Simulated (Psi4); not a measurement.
**HF/3-21G run of CH2F2 (difluoromethane)**

What is the vertical electron affinity of CH2F2 (difluoromethane) at HF/3-21G? 

Program for the calculation: Psi4 1.11.

1 further run of the same task is left out (set aside as unsound or not needed).

**What was measured.**

NIST CCCBDB quotes, for the gas: dipole moment 1.97 D.

The results are compared with them further down.

### Step 1. Starting point

CH2F2: 5 atoms, total charge 0, spin state singlet. SMILES: `FCF`. Geometry: relaxed at PBE0-D4/def2-TZVP.

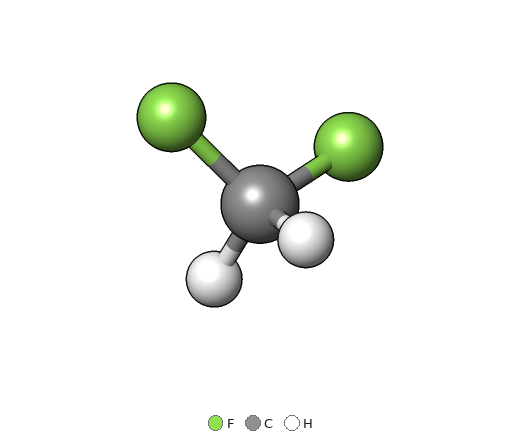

The structure, seen from a chosen angle (fluorine green, carbon grey, hydrogen white).

### Step 2. Energy and forces at HF/3-21G

The input, input.dat:

```
memory 1600 mb

molecule system {
  F     -1.073300     0.191200     0.698300
  C      0.010100    -0.016900    -0.082300
  F      1.090500    -0.179200     0.713200
  H     -0.142700    -0.932900    -0.659500
  H      0.165300     0.864200    -0.711100
  units angstrom
  symmetry c1
}

set {
  basis         3-21G
  reference     rhf
  puream        true
  e_convergence 1e-09
  d_convergence 1e-08
  scf_type      pk
}

E, wfn = gradient("hf", return_wfn=True)
oeprop(wfn, "WIBERG_LOWDIN_INDICES", "MAYER_INDICES", "DIPOLE")
```

The run is started by

```
psi4 -n 1 input.dat output.dat
```

output.dat:

```text
[...]
  Running in c1 symmetry.
[...]
  Nuclear repulsion =   77.468210530799951
[...]
  Multiplicity = 1
[...]
  Nalpha       = 13
  Nbeta        = 13
[...]
    Number of basis functions: 31
[...]
   @RHF iter   1:  -236.55924005915000   -5.77711e-01   1.05206e-02 DIIS/ADIIS
[...]
   @RHF iter  10:  -236.60767656379727   -7.95808e-13   3.43683e-09 DIIS
[...]
    Orbital Energies [Eh]
    ---------------------
    Doubly Occupied:
       1A    -26.168341     2A    -26.167618     3A    -11.352356
       4A     -1.648830     5A     -1.582469     6A     -0.955584
       7A     -0.771819     8A     -0.752297     9A     -0.725346
      10A     -0.639759    11A     -0.604702    12A     -0.594753
      13A     -0.521111
[...]
  @RHF Final Energy:  -236.60767656379727
   => Energetics <=
    Nuclear Repulsion Energy =             77.4682105307999507
    One-Electron Energy =                -483.1817999510070081
    Two-Electron Energy =                 169.1059128564098160
    Total Energy =                       -236.6076765637972699
[...]
  -Total Gradient:
     Atom            X                  Y                   Z
    ------   -----------------  -----------------  -----------------
       1        0.017344766461    -0.003273852044    -0.010617963421
       2       -0.000084308103     0.000797473983     0.029830581680
       3       -0.017298496998     0.002658129529    -0.010859814066
       4       -0.002271068455    -0.013445838664    -0.003776172361
       5        0.002309107097     0.013264087196    -0.004576631832
[...]
 Multipole Moments:
 ------------------------------------------------------------------------------------
     Multipole            Electronic (a.u.)      Nuclear  (a.u.)        Total (a.u.)
 ------------------------------------------------------------------------------------
 L = 1.  Multiply by 2.5417464519 to convert [e a0] to [Debye]
 Dipole X            :         -0.0032969            0.0050676            0.0017707
 Dipole Y            :          0.0483689           -0.0757344           -0.0273655
 Dipole Z            :          1.6704063           -2.6109082           -0.9405019
 Magnitude           :                                                    0.9409016
[...]
```

Run time: 2.3 s. Hardware: 1 thread of Intel Xeon Platinum 8259CL at 2.50GHz (Skylake/Cascade Lake), shared host; peak memory 0.18 GiB.

### Step 3. The doublet anion: the energy at UHF/3-21G

The input, ch2f2.xyz:

```xyz
5
CH2F2
F     -1.073300     0.191200     0.698300
C      0.010100    -0.016900    -0.082300
F      1.090500    -0.179200     0.713200
H     -0.142700    -0.932900    -0.659500
H      0.165300     0.864200    -0.711100
```

The input, ch2f2.py:

```python
import psi4

psi4.set_memory(1600000000)
psi4.set_num_threads(1)
psi4.set_output_file('ch2f2.out', False)

with open('ch2f2.xyz') as f:
    atoms = ''.join(f.readlines()[2:])
mol = psi4.geometry('-1 2\n' + atoms + 'symmetry c1')

psi4.set_options({
    'basis': '3-21G',
    'reference': 'uhf',
    'puream': True,
    'e_convergence': 1e-09,
    'd_convergence': 1e-08,
    'scf_type': 'pk',
    'maxiter': 100,
})

result, w = psi4.energy('hf', return_wfn=True)
psi4.oeprop(w, 'WIBERG_LOWDIN_INDICES', 'DIPOLE', 'QUADRUPOLE')
print(f'total energy {result:.8f} hartree = {result * 27.211386:.5f} eV')
```

The run is started by

```
python ch2f2.py
```

ch2f2.out:

```text
[...]
  Running in c1 symmetry.
[...]
  Nuclear repulsion =   77.468210530799951
[...]
  Multiplicity = 2
[...]
  Nalpha       = 14
  Nbeta        = 13
[...]
    Number of basis functions: 31
[...]
   @UHF iter   1:  -236.25269039682942   -2.71162e-01   1.16561e-02 ADIIS/DIIS
[...]
   @UHF iter  21:  -236.29841612006010   -1.90425e-12   8.56678e-09 DIIS
[...]
   @S^2 Observed:                7.611137630E-01
[...]
    Orbital Energies [Eh]
    ---------------------
    Alpha Occupied:
       1A    -25.807443     2A    -25.806728     3A    -10.963682
       4A     -1.323466     5A     -1.263185     6A     -0.632503
       7A     -0.444607     8A     -0.433934     9A     -0.421655
      10A     -0.312045    11A     -0.301139    12A     -0.276168
      13A     -0.183586    14A      0.273341
    Alpha Virtual:
      15A      0.554926    16A      0.625485    17A      0.721549
      18A      1.207433    19A      1.245543    20A      1.307018
      21A      1.506581    22A      1.583371    23A      1.984098
      24A      2.537338    25A      2.538113    26A      2.679319
[...]
  @UHF Final Energy:  -236.29841612006010
   => Energetics <=
    Nuclear Repulsion Energy =             77.4682105307999507
    One-Electron Energy =                -491.8278179811632072
    Two-Electron Energy =                 178.0611913303031315
    Total Energy =                       -236.2984161200600965
  UHF NO Occupations:
  HONO-2 :   12  A 1.9992713
  HONO-1 :   13  A 1.9961103
[...]
 Multipole Moments:
 ------------------------------------------------------------------------------------
     Multipole            Electronic (a.u.)      Nuclear  (a.u.)        Total (a.u.)
 ------------------------------------------------------------------------------------
 L = 1.  Multiply by 2.5417464519 to convert [e a0] to [Debye]
 Dipole X            :         -0.0057069            0.0050676           -0.0006393
 Dipole Y            :          0.0852465           -0.0757344            0.0095121
 Dipole Z            :          2.9422581           -2.6109082            0.3313499
 Magnitude           :                                                    0.3314870
 L = 2.  Multiply by 1.3450342976 to convert [e a0^2] to [Debye ang]
 Quadrupole XX       :        -93.5756393           75.4087096          -18.1669297
 Quadrupole XY       :         12.7224257          -11.8922736            0.8301521
[...]
```

On the terminal:

```text
total energy -236.29841612 hartree = -6430.00741 eV
```

It took 2.8 s on 1 thread of Intel Xeon Platinum 8259CL at 2.50GHz (Skylake/Cascade Lake), shared host; peak memory 0.18 GiB.

### Step 4. Summary of results

At HF/3-21G:

| quantity | value |
| --- | --- |
| singlet CH2F2: total energy | -236.60768 Eh |
| singlet CH2F2: dipole moment | 2.39 D |
| singlet CH2F2: HOMO energy | -14.18 eV |
| singlet CH2F2: LUMO energy | 7.39 eV |
| singlet CH2F2: HOMO–LUMO gap | 21.57 eV |
| singlet CH2F2: largest force on an atom | 1.535 eV/Å |
| doublet anion: total energy | -236.29842 Eh |
| doublet anion: HOMO energy (highest over α and β) | 7.44 eV |
| doublet anion: LUMO energy (lowest over α and β) | 15.10 eV |
| doublet anion: ⟨S²⟩ | 0.761 |
| vertical electron affinity (to the doublet anion) | -8.415 eV |

What this shows: The anion lies 8.42 eV (812 kJ/mol) above the neutral: the electron isn't bound at this level, and such a value depends on the basis. Without diffuse functions anions come out too high. Hartree–Fock misses the correlation that binds many anions. The largest force (singlet CH2F2) is 1.53 eV/Å: the shape isn't a stationary point for this species at this level. At HF/3-21G: Experiment gives 1.97 D for the dipole moment (NIST CCCBDB), so the computed value is 0.42 D (21 %) too high. The HOMO (doublet anion) lies at positive energy, 7.44 eV: the electron is unbound at this level or held by a compact basis; values depend on the basis.
